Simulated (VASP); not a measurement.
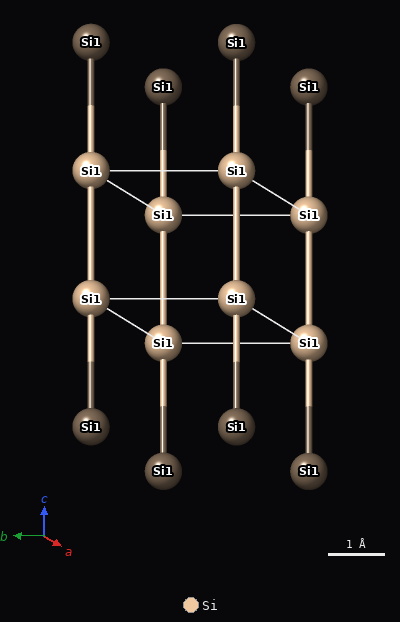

Fig. 1: The structure (ball-and-stick view of the cell of the calculation, seen at an oblique angle; neighbours outside the cell are drawn fainter; atoms are numbered from 1 in the order of the input).

**Si: band-structure run**

System: Si (P6/mmm, 1 atom in the cell).
Method: Kohn-Sham DFT of a periodic cell, LAK, VASP PAW PBE potentials, recommended, no spin polarisation (VASP 6.6.1).

The structure derives from a Materials Project entry.

### INCAR
```
SYSTEM = Si
PREC = Accurate ; ENCUT = 520
EDIFF = 1E-6 ; ISMEAR = -1
SIGMA = 0.05 ; LREAL = .FALSE.
LASPH = .TRUE. ; NELM = 100
ALGO = Normal ; ISIF = 2
LWAVE = .FALSE. ; LCHARG = .FALSE.
METAGGA = LAK ; LMIXTAU = .TRUE.
NBANDS = 8
```

### KPOINTS
```
regular mesh
0
G
  12 12 11
  0 0 0
```

### KPOINTS_OPT
```
path GMKGALHA,LM,KH
20
line-mode
reciprocal
 0.0000000000  0.0000000000  0.0000000000  G
 0.5000000000  0.0000000000  0.0000000000  M

 0.5000000000  0.0000000000  0.0000000000  M
 0.3333333333  0.3333333333  0.0000000000  K

 0.3333333333  0.3333333333  0.0000000000  K
 0.0000000000  0.0000000000  0.0000000000  G

 0.0000000000  0.0000000000  0.0000000000  G
 0.0000000000  0.0000000000  0.5000000000  A

 0.0000000000  0.0000000000  0.5000000000  A
 0.5000000000  0.0000000000  0.5000000000  L

 0.5000000000  0.0000000000  0.5000000000  L
 0.3333333333  0.3333333333  0.5000000000  H

 0.3333333333  0.3333333333  0.5000000000  H
 0.0000000000  0.0000000000  0.5000000000  A

 0.5000000000  0.0000000000  0.5000000000  L
 0.5000000000  0.0000000000  0.0000000000  M

 0.3333333333  0.3333333333  0.0000000000  K
 0.3333333333  0.3333333333  0.5000000000  H
```

### POSCAR
```
Si
1.0
    2.6205428149      0.0000000000      0.0000000000
   -1.3102714075      2.2694566494      0.0000000000
    0.0000000000      0.0000000000      2.4663543900
Si
1
Direct
    0.0000000000      0.0000000000      0.0000000000
```

Run as:
```bash
cat potpaw_PBE.64/Si/POTCAR > POTCAR
mpirun -np 1 vasp_std > vasp.out
```

### OSZICAR
```
N       E                     dE             d eps       ncg     rms          rms(c)
DAV:   1    -0.282268458758E+01   -0.28227E+01   -0.18995E+03  1984   0.397E+02
DAV:   2    -0.532686591339E+01   -0.25042E+01   -0.24677E+01  2728   0.311E+01
DAV:   3    -0.533844089100E+01   -0.11575E-01   -0.11565E-01  2056   0.222E+00
DAV:   4    -0.533845072625E+01   -0.98352E-05   -0.98358E-05  3016   0.727E-02
DAV:   5    -0.533845073108E+01   -0.48281E-08   -0.35355E-08  2024   0.709E-04    0.533E+00
DAV:   6    -0.367069318958E+01    0.16678E+01   -0.68252E-01  2120   0.456E+00    0.319E+00
DAV:   7    -0.363148626273E+01    0.39207E-01   -0.31556E-01  1840   0.345E+00    0.462E-01
DAV:   8    -0.372712886267E+01   -0.95643E-01   -0.20453E-01  1880   0.279E+00    0.159E-01
DAV:   9    -0.373118629983E+01   -0.40574E-02   -0.98948E-03  1944   0.971E-01    0.237E-01
DAV:  10    -0.372962281723E+01    0.15635E-02   -0.40085E-04  2368   0.210E-01    0.299E-01
DAV:  11    -0.373218612250E+01   -0.25633E-02   -0.22588E-03  1840   0.512E-01    0.110E-01
DAV:  12    -0.373229420081E+01   -0.10808E-03   -0.16395E-04  2240   0.134E-01    0.238E-02
DAV:  13    -0.373226089083E+01    0.33310E-04   -0.10678E-04  1864   0.115E-01    0.158E-02
DAV:  14    -0.373228311958E+01   -0.22229E-04   -0.44975E-05  1880   0.749E-02    0.931E-03
DAV:  15    -0.373227775206E+01    0.53675E-05   -0.72412E-06  2136   0.281E-02    0.107E-03
DAV:  16    -0.373227797829E+01   -0.22622E-06   -0.68587E-08  1608   0.264E-03
   1 F= -.37322780E+01 E0= -.37308382E+01  d E =-.287959E-02
       N       E                     dE             ncg
DAV:   1     0.219540240736E+04   -0.14406E+05     1968
DAV:   2     0.179391651138E+04   -0.40149E+03     2680
DAV:   3     0.179109141188E+04   -0.28251E+01     2120
DAV:   4     0.179108708878E+04   -0.43231E-02     2768
DAV:   5     0.179108708530E+04   -0.34793E-05     2104
DAV:   6     0.179108708529E+04   -0.13659E-07     2704
       N       E                     dE             ncg
DAV:   1     0.999196372502E+04   -0.11872E+05     1144
DAV:   2     0.981619972844E+04   -0.17576E+03     1496
DAV:   3     0.981504543121E+04   -0.11543E+01     1304
DAV:   4     0.981504403687E+04   -0.13943E-02     1560
DAV:   5     0.981504403540E+04   -0.14630E-05     1336
DAV:   6     0.981504403540E+04   -0.45493E-08     1576
```

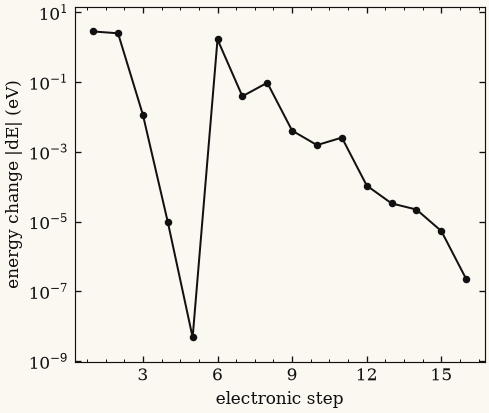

Fig. 2: Convergence of the self-consistent field: energy change |dE| against the electronic step. It takes 16 electronic steps. The density is held fixed in the first few steps, and dE rises again when its update begins.

### Parts of OUTCAR
```
SYSTEM = Si
   PREC = Accurate
   ENCUT = 520
   EDIFF = 1E-6
   ISMEAR = -1
   LREAL = .FALSE.
   LASPH = .TRUE.
   NELM = 100
   ISIF = 2
   METAGGA = LAK

 ion  position               nearest neighbor table
   1  0.000  0.000  0.000-

  LATTYP: Found a hexagonal cell.
 ALAT       =     2.6205428149
 C/A-ratio  =     0.9411616463

  Lattice vectors:

 A1 = (   2.6205428149,   0.0000000000,   0.0000000000)
 A2 = (  -1.3102714075,   2.2694566494,   0.0000000000)
 A3 = (   0.0000000000,   0.0000000000,   2.4663543900)

Analysis of symmetry for initial positions (statically):
=====================================================================
 Subroutine PRICEL returns:
 Original cell was already a primitive cell.

 Routine SETGRP: Setting up the symmetry group for a
 hexagonal supercell.

 Subroutine GETGRP returns: Found 24 space group operations
 (whereof 24 operations were pure point group operations)
 out of a pool of 24 trial point group operations.

The static configuration has the point symmetry D_6h.

Analysis of symmetry for dynamics (positions and initial velocities):
=====================================================================
 Subroutine PRICEL returns:
 Original cell was already a primitive cell.

 Routine SETGRP: Setting up the symmetry group for a
 hexagonal supercell.

 Subroutine GETGRP returns: Found 24 space group operations
 (whereof 24 operations were pure point group operations)
 out of a pool of 24 trial point group operations.

The dynamic configuration has the point symmetry D_6h.

 Subroutine INISYM returns: Found 24 space group operations
 (whereof 24 operations are pure point group operations),
 and found     1 'primitive' translations

----------------------------------------------------------------------------------------

                                     Primitive cell

  volume of cell :      14.6679

  direct lattice vectors                    reciprocal lattice vectors
     2.620542815  0.000000000  0.000000000     0.381600329  0.220317053  0.000000000
    -1.310271407  2.269456649  0.000000000     0.000000000  0.440634105  0.000000000
     0.000000000  0.000000000  2.466354390     0.000000000  0.000000000  0.405456736

  length of vectors
     2.620542815  2.620542815  2.466354390     0.440634105  0.440634105  0.405456736

  position of ions in fractional coordinates (direct lattice)
     0.000000000  0.000000000  0.000000000

  ion indices of the primitive-cell ions
   primitive index   ion index
                 1           1

----------------------------------------------------------------------------------------

 KPOINTS: regular mesh

Automatic generation of k-mesh.
 Grid dimensions read from file:
 generate k-points for:   12   12   11

 Generating k-lattice:

  Cartesian coordinates                     Fractional coordinates (reciprocal lattice)
     0.031800027  0.018359754  0.000000000     0.083333333  0.000000000  0.000000000
     0.000000000  0.036719509  0.000000000     0.000000000  0.083333333  0.000000000
     0.000000000  0.000000000  0.036859703     0.000000000  0.000000000  0.090909091

  Length of vectors
     0.036719509  0.036719509  0.036859703

  Shift w.r.t. Gamma in fractional coordinates (k-lattice)
     0.000000000  0.000000000  0.000000000

 Subroutine IBZKPT returns following result:
 ===========================================

 Found    114 irreducible k-points:

 Following reciprocal coordinates:
            Coordinates               Weight
  0.000000  0.000000  0.000000      1.000000
  0.083333  0.000000  0.000000      6.000000
  0.166667  0.000000  0.000000      6.000000
  0.250000  0.000000  0.000000      6.000000
  0.333333  0.000000  0.000000      6.000000
  0.416667  0.000000  0.000000      6.000000
  0.500000  0.000000  0.000000      3.000000
  0.083333  0.083333  0.000000      6.000000
  0.166667  0.083333  0.000000     12.000000
  0.250000  0.083333  0.000000     12.000000
  0.333333  0.083333  0.000000     12.000000
  0.416667  0.083333  0.000000     12.000000
  0.166667  0.166667  0.000000      6.000000
  0.250000  0.166667  0.000000     12.000000
  0.333333  0.166667  0.000000     12.000000
  0.416667  0.166667  0.000000      6.000000
  0.250000  0.250000  0.000000      6.000000
  0.333333  0.250000  0.000000     12.000000
  0.333333  0.333333  0.000000      2.000000
  0.000000  0.000000  0.090909      2.000000
  0.083333  0.000000  0.090909     12.000000
  0.166667  0.000000  0.090909     12.000000
  0.250000  0.000000  0.090909     12.000000
  0.333333  0.000000  0.090909     12.000000
 [... further k-points ...]
   k-points           NKPTS =    114   k-points in BZ     NKDIM =    114   number of bands    NBANDS=      8
   number of dos      NEDOS =    301   number of ions     NIONS =      1
   total plane-waves  NPLWV =   7200
   dimension x,y,z NGX =    20 NGY =   20 NGZ =   18
   dimension x,y,z NGXF=    40 NGYF=   40 NGZF=   36
   ions per type =               1
   NGX,Y,Z   is equivalent  to a cutoff of  12.69, 12.69, 12.13 a.u.
   NGXF,Y,Z  is equivalent  to a cutoff of  25.38, 25.38, 24.27 a.u.
 SYSTEM =  Si
   PREC   = accura    normal or accurate (medium, high low for compatibility)
   ISTART =      0    job   : 0-new  1-cont  2-samecut
   ICHARG =      2    charge: 1-file 2-atom 10-const
   ISPIN  =      1    spin polarized calculation?
   LNONCOLLINEAR =      F non collinear calculations
   LSORBIT =      F    spin-orbit coupling
   LASPH  =      T    aspherical Exc in radial PAW
   ENCUT  =  520.0 eV  38.22 Ry    6.18 a.u.   4.87  4.87  4.59*2*pi/ulx,y,z
   NELM   =    100;   NELMIN=  2; NELMDL= -5     # of ELM steps
   EDIFF  = 0.1E-05   stopping-criterion for ELM
   LREAL  =      F    real-space projection
   EDIFFG = 0.1E-04   stopping-criterion for IOM
   NSW    =      0    number of steps for IOM
   IBRION =     -1    ionic relax: 0-MD 1-quasi-New 2-CG
   NFREE  =      0    steps in history (QN), initial steepest desc. (CG)
   ISIF   =      2    stress and relaxation
   ISYM   =      2    0-nonsym 1-usesym 2-fastsym
   POTIM  = 0.5000    time-step for ionic-motion
   TEBEG  =    0.0;   TEEND  =   0.0 temperature during run
   PSTRESS=    0.0 pullay stress
   NELECT =       4.0000    total number of electrons
   NUPDOWN=      -1.0000    fix difference up-down
   EMIN   =  10.00;   EMAX   =-10.00  energy-range for DOS
   EFERMI =   0.00;   METHOD = LEGACY
   ISMEAR =    -1;   SIGMA  =   0.05  broadening in eV -4-tet -1-fermi 0-gaus
   EFERMI_NEDOS =   21; number of points for ismear=-14 and -15
   IALGO  =     38    algorithm
   IMIX   =      4    mixing-type and parameters
     AMIX     =   0.40;   BMIX     =  1.00
     AMIX_MAG =   1.60;   BMIX_MAG =  1.00
  volume/ion in A,a.u.               =      14.67        98.98
  Fermi-wavevector in a.u.,A,eV,Ry     =   1.061627  2.006184 15.334472  1.127052
  Thomas-Fermi vector in A             =   2.197050
   LORBIT       =      0    0 simple, 1 ext, 2 COOP (PROOUT), +10 PAW based schemes
   METAGGA = LAK    functional components
   LHFCALC =     F    Hartree Fock is set to
   AEXX    =    0.0000 exact exchange contribution
   IVDW    =     0    specifies the selected vdW correction
   LEPSILON=     F    determine dielectric tensor
   LRPA    =     F    only Hartree local field effects (RPA)
 non-spin polarized calculation
  energy-cutoff  :      520.00
  volume of cell :       14.67
 maximum number of plane-waves:       408
 NGX is ok and might be reduce to    20
   NGX =  9   NGY =  9   NGZ =  9

 number of electron       4.0000000 magnetization

 Free energy of the ion-electron system (eV)
  ---------------------------------------------------
  ext. energy  EPLUGINS =         0.00000000
  ---------------------------------------------------
  free energy    TOTEN  =        -3.73227798 eV

  energy without entropy =       -3.72939839  energy(sigma->0) =       -3.73083818

 E-fermi :   9.7303     XC(G=0): -11.7860     alpha+bet :-16.3517

 val. band max:        9.7124738041   @ k =   0.3333   0.2500   0.4545
 cond. band min:       9.7618722515   @ k =   0.4167   0.0000   0.4545
 fundamental gap:      0.0493984474
 Fermi energy:         9.7303035720

 k-point     1 :       0.0000    0.0000    0.0000
  band No.  band energies     occupation
      1      -5.3810      2.00000
      2      17.5719      0.00000
      3      18.4642      0.00000
      4      21.1790      0.00000
      5      21.1790      0.00000
      6      22.9131      0.00000
      7      22.9131      0.00000
      8      28.5780      0.00000

 k-point     2 :       0.0833    0.0000    0.0000
  band No.  band energies     occupation
      1      -5.1717      2.00000
      2      16.7968      0.00000
      3      18.6427      0.00000
      4      19.7464      0.00000
      5      19.8648      0.00000
      6      23.1291      0.00000
      7      24.5896      0.00000
      8      30.6255      0.00000

 k-point     3 :       0.1667    0.0000    0.0000
  band No.  band energies     occupation
      1      -4.5452      2.00000
      2      14.1320      0.00000
      3      18.2947      0.00000
      4      18.5463      0.00000
      5      19.1768      0.00000
      6      23.4020      0.00000
      7      27.2397      0.00000
      8      33.1064      0.00000

 k-point     4 :       0.2500    0.0000    0.0000
  band No.  band energies     occupation
      1      -3.5058      2.00000
      2      10.8078      0.00000
      3      17.0393      0.00000
      4      17.7953      0.00000
      5      20.0618      0.00000
      6      24.1193      0.00000
      7      30.2643      0.00000
      8      32.5327      0.00000

 k-point     5 :       0.3333    0.0000    0.0000
  band No.  band energies     occupation
      1      -2.0613      2.00000
      2       7.5899      2.00000
      3      16.1366      0.00000
      4      17.1809      0.00000
      5      21.2835      0.00000
      6      25.3569      0.00000
      7      29.8682      0.00000
      8      33.5435      0.00000

 [... the levels of 18 k-points are left out ...]

 k-point    24 :       0.3333    0.0000    0.0909
  band No.  band energies     occupation
      1      -1.8571      2.00000
      2       7.7607      2.00000
      3      16.3129      0.00000
      4      16.4626      0.00000
      5      20.1021      0.00000
      6      27.4360      0.00000
      7      27.9092      0.00000
      8      33.5128      0.00000

 [... further k-points ...]

------------------------ aborting loop because EDIFF is reached ----------------------------------------

  FORCE on cell =-STRESS in cart. coord.  units (eV):
  Direction    XX          YY          ZZ          XY          YZ          ZX
  --------------------------------------------------------------------------------------
  -------------------------------------------------------------------------------------
  Total       -0.1560864     -0.1560864      0.1189269      0.0000000      0.0000000      0.0000000
  in kB      -17.0493189    -17.0493189     12.9903806      0.0000000      0.0000000      0.0000000
  external PRESSURE =      -7.0360857 kB  Pullay stress =       0.0000000 kB

 VOLUME and BASIS-vectors are now :
 -----------------------------------------------------------------------------
  energy-cutoff  :      520.00
  volume of cell :       14.67
      direct lattice vectors                 reciprocal lattice vectors
     2.620542815  0.000000000  0.000000000     0.381600329  0.220317053  0.000000000
    -1.310271407  2.269456649  0.000000000     0.000000000  0.440634105  0.000000000
     0.000000000  0.000000000  2.466354390     0.000000000  0.000000000  0.405456736

 POSITION                                       TOTAL-FORCE (eV/Angst)
 -----------------------------------------------------------------------------------
      0.00000      0.00000      0.00000         0.000000      0.000000      0.000000
 -----------------------------------------------------------------------------------
    total drift:                                0.000000      0.000000      0.000000

  FREE ENERGIE OF THE ION-ELECTRON SYSTEM (eV)
  ---------------------------------------------------
  free  energy   TOTEN  =        -3.7322779783 eV

  energy  without entropy=       -3.7293983912  energy(sigma->0) =       -3.73083818
```

### CONTCAR
```
Si
   1.00000000000000
     2.6205428148999999    0.0000000000000000    0.0000000000000000
    -1.3102714074999999    2.2694566493999999    0.0000000000000000
     0.0000000000000000    0.0000000000000000    2.4663543899999998
  Si
     1
Direct
     0.0000000000000000    0.0000000000000000    0.0000000000000000

  0.00000000E+00  0.00000000E+00  0.00000000E+00
```

### Summary

```tsv
quantity	value
outcome	converged
space group (tolerance 0.01 Å)	P6/mmm (191)
electrons treated	4
free energy	−3.7323 eV
Fermi energy of the self-consistent step	9.730 eV
gap on the k-point mesh	none (metallic)
gap on the band path	0.00 eV
pressure	−0.70 GPa
largest force (length of the vector)	under 0.001 eV/Å
hardware	1 thread of Intel Xeon @ 2.50GHz (Skylake/Cascade Lake), 64 GiB of memory available, shared host
wall time	68 s
peak memory	0.13 GiB
```
